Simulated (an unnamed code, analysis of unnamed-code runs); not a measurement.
# V_F under the (100) surface of ZnF2: energy against depth, part 2 of 2

Question: does neutral V_F prefer the (100) surface of ZnF2 or the inside, and by how much? The same defect is put at one site in each of several layers from the top towards the middle of one slab. Model: a cell of 72 host atoms with 1 F taken out.

unnamed code; plane-wave PAW DFT, PBEsol; a slab with vacuum, neutral defects.

So far. Step 2 (The clean slab): On a dense mesh the slab's energy differs by 3 meV an atom, so the sampling is kept; the layers are compared at one sampling, where most of this error should cancel, which was not tested. Step 3 (Does the supercell reconstruct?): Atoms end at most 0.01 Å from the small cell's positions, so the small cell's structure is at least a local minimum.

**4. The defect, layer by layer (continued)**

Level of this step: plane-wave PAW DFT, PBEsol, periodic cell with vacuum; relaxation of a neutral defect in a slab; PAW set soft_1 (unnamed code).

All relaxations:

```tsv
layer	depth (Å)	moment (μB)	outcome	structures computed	largest displacement from the input (Å)	time
1	0.00	1	converged	10	0.92	7.2 s
2	1.83	1	converged	11	1.54	8.5 s
3	4.25	1	converged	5	0.24	4.7 s
```

The relaxation ends 13 meV an atom lower than the displaced start, with a largest force component of 0.015 eV/Å.

**5. Energies and states**

Single points on the relaxed structures give the energies, all at one sampling, and show where the defect's states lie.

File layer1_M1.point.pbesol/input.yaml:

```yaml
crystal:
  lattice:
    - [0.0, 9.39867, 0.0]
    - [-9.405888, 0.0, 0.0]
    - [0.0, 0.0, 22.0]
  atoms:
    - { symbol: Zn, position: [0.16728892, 0.24650202, 0.33605097] }
    - { symbol: Zn, position: [0.33291121, -0.00060905, 0.44098197] }
[... 6 atom lines left out ...]
    - { symbol: F, position: [0.33616115, 0.34566962, 0.59507006] }
    - { symbol: F, position: [0.1705339, 0.42746389, 0.70897701] }
[... 5 atom lines left out ...]
    - { symbol: Zn, position: [0.31384402, 0.49611995, 0.65514036] }
[... 16 atom lines left out ...]
    - { symbol: F, position: [0.66577023, 0.34563322, 0.59506435] }
[... 5 atom lines left out ...]
    - { symbol: Zn, position: [0.68832359, 0.49599015, 0.65513889] }
[... 7 atom lines left out ...]
    - { symbol: F, position: [0.50109529, 0.5705971, 0.66279278] }
[... 23 atom lines left out ...]
    - { symbol: F, position: [0.84699855, 0.61252946, 0.62417056] }
basis:
  ecutwfc: 420
  xc_grid: 2
hamiltonian:
  xc: pbesol
  pseudopotentials: { kind: paw, paw: { folder: soft_1 }, xc_functional: pbe }
kpoints:
  mp_grid: { grid: [1, 1, 1] }
magnetization:
  spin_polarized: true
  initial_magnetization: 1
  spin_locking: { lock_magnetization: hard }
scf:
  occupations: { method: fermi_dirac, width: 0.01 }
  max_iter: 80
output:
  forces: true
  eigenvalues: true
  eigenstates: { localisation: true }
  populations: true
checkpoint:
  write: "../layer1_M1.point.pbesol.run"
  compress: false
  write_wavefunctions: false
  write_every: 100000
```

Run with:

```
> dft run input.yaml --threads 32 --pin off --max-ram 84787MiB --backend cuda --events-out ev --progress --plain --runs-dir out --max-vram 78GiB
```

The program printed:

```text
[...]
Crystal: 71 atoms, lattice volume = 1944.862 Å³
Basis set: ecut = 420 eV, 37993 PW (Γ), exchange–correlation on 128×128×300 points (8 copies of the dense FFT grid, shifted against one another)
Bands: 380, of which v1, the nominal top of the filled ones, is band 309 counted from 1 (308 counted from 0)
[...]
k-points: 1
[...]
spin=Collinear: Resta preconditioning applied to the charge; magnetization (m = ρ↑ − ρ↓) channel mixes plain (no charge-response kernel on spin).
SCF iter   2: F=—  HF=-116391.702030 eV  |F-HF|=—  |Δ(HF+E_count)|=    2.40e1  Δρ=1.53e-2 (↑1.44e-2 ↓1.53e-2)  dr2=1.79e1  dr2_m=7.69e-3  M=1.000 μB ∫|m|=1.006 μB  β_m=0.39  ethr=3.10e-3  ⟨swp⟩=3.0  H [...]
[...]
SCF iter   6: F=—  HF=-116386.262298 eV  |F-HF|=—  |Δ(HF+E_count)|=   7.52e-3  Δρ=1.48e-4 (↑1.48e-4 ↓1.43e-4)  dr2=1.57e-3  dr2_m=3.07e-6  M=1.000 μB ∫|m|=1.050 μB  β_m=0.77  ethr=1.37e-6  ⟨swp⟩=2.0   [...]
[...]
SCF iter   9: F=—  HF=-116386.263976 eV  |F-HF|=—  |Δ(HF+E_count)|=   3.94e-3  Δρ=6.74e-6 (↑6.74e-6 ↓6.44e-6)  dr2=3.26e-6  dr2_m=2.11e-8  M=1.000 μB ∫|m|=1.050 μB  β_m=0.67  ethr=4.24e-9  ⟨swp⟩=2.0   [...]
[...]
SCF 1 converged in 11 iterations: F = -116386.263977 eV  dr2 = 3.29e-8
[...]
SCF converged after 11 iterations
[...]
--- Löwdin populations: 71 sites ---
[...]
spilling = 0.004951 (of n_electrons = 617.000000)
[...]
```

It took 2 s on 1 × NVIDIA GB200 with 32 threads of Arm Neoverse V2, shared host; peak memory 1.4 GiB; 12 s of CPU time.

From eigenstates.tsv, first k-point; energies on the run's zero. The participation number counts the atoms that a state is spread over, of 71; bands count from 0.

```tsv
spin	band	energy (eV)	occupation	participation	largest share on	share
down	302	-3.507	1.00	24.1	F66	0.10
down	303	-3.453	1.00	33.4	F19	0.06
down	304	-3.447	1.00	27.3	F54	0.09
down	305	-3.339	1.00	8.6	F22	0.14
down	306	-3.251	1.00	8.9	F19	0.14
down	307	-3.226	1.00	8.8	F54	0.14
down	308	0.123	0.00	55.5	Zn16	0.04
down	309	1.036	0.00	44.5	Zn16	0.05
down	310	1.967	0.00	22.5	Zn16	0.09
down	311	2.264	0.00	35.1	Zn38	0.09
down	312	2.410	0.00	30.1	Zn60	0.08
up	303	-3.458	1.00	33.3	F19	0.06
up	304	-3.453	1.00	26.9	F54	0.09
up	305	-3.344	1.00	8.6	F22	0.14
up	306	-3.253	1.00	8.9	F19	0.14
up	307	-3.228	1.00	8.8	F54	0.14
up	308	0.064	1.00	53.2	Zn16	0.04
up	309	0.994	0.00	43.8	Zn16	0.05
up	310	1.905	0.00	22.8	Zn16	0.09
up	311	2.219	0.00	33.3	Zn38	0.10
up	312	2.381	0.00	28.8	Zn60	0.08
up	313	2.613	0.00	31.8	Zn16	0.09
```

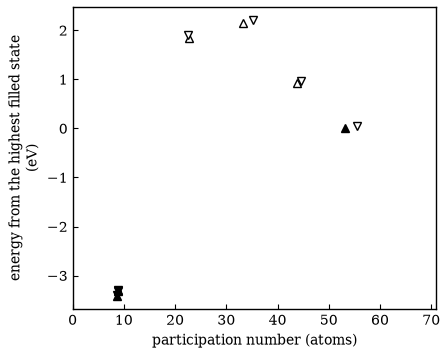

States next to the filling edge at the first k-point: energy against spread. Filled marks are occupied, open marks empty; triangles up and down are the spins.

Under PBEsol, periodic cell with vacuum at the zone centre alone, the highest filled state is spin up, spread over 53 of 71 atoms, and the lowest empty one, 0.06 eV above it, is spin down, spread over 55 of 71 atoms.

The atoms' spheres hold 0.26 of the 1 μB, none over 0.02 μB.

Against the clean slab and F (F2 molecule):

```tsv
layer	depth (Å)	total moment (μB)	formation energy (eV)	against the deepest layer (eV)
1	0.00	1	4.41	-0.49
2	1.83	1	4.41	-0.49
3	4.25	1	4.90	0.00
```

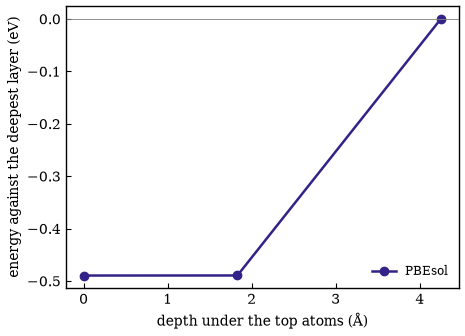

Lowest energy of the defect in each layer, against the deepest one.

**6. Outcome**

* highest less deepest of the layers obtained (PBEsol): -0.49 eV
* layer of the lowest energy (PBEsol), structures unlike: 1

Under PBEsol V_F is 0.49 eV lower in layer 1 than in layer 3, 4.2 Å down. But host atoms moved by over 1.2 Å in layer 2 at 1 μB (1.5 Å): the surface or the defect's shell rebuilt itself there, so the layers are not compared like for like and these differences are no segregation energies. The clean slab's gap at this sampling is 3.65 eV. Limits: neutral states alone; one site a layer, which need not be the same crystallographic site in every layer, at most four layers; one defect on one side of the slab, 9.4 Å from its images and with no dipole correction; the deepest layer of so thin a slab is not yet bulk, and the thickness was not varied; the in-plane lattice is the database's, not relaxed here; no adsorbates, no temperature.

[Logs are printed without paths, hosts, clocks, repeated set-up lines and the standing remarks that a program may print on its own settings, such as how far it seeks lower states.]

[Hosts, paths, dates, database ids (printed as entryN), source tags and the programs' standing remarks are cut or masked in the printed files.]

[Maps of the electrostatic potential energy from the unnamed code leave out the sawtooth potential of an applied field or a dipole correction, so their vacuum need not be flat.]
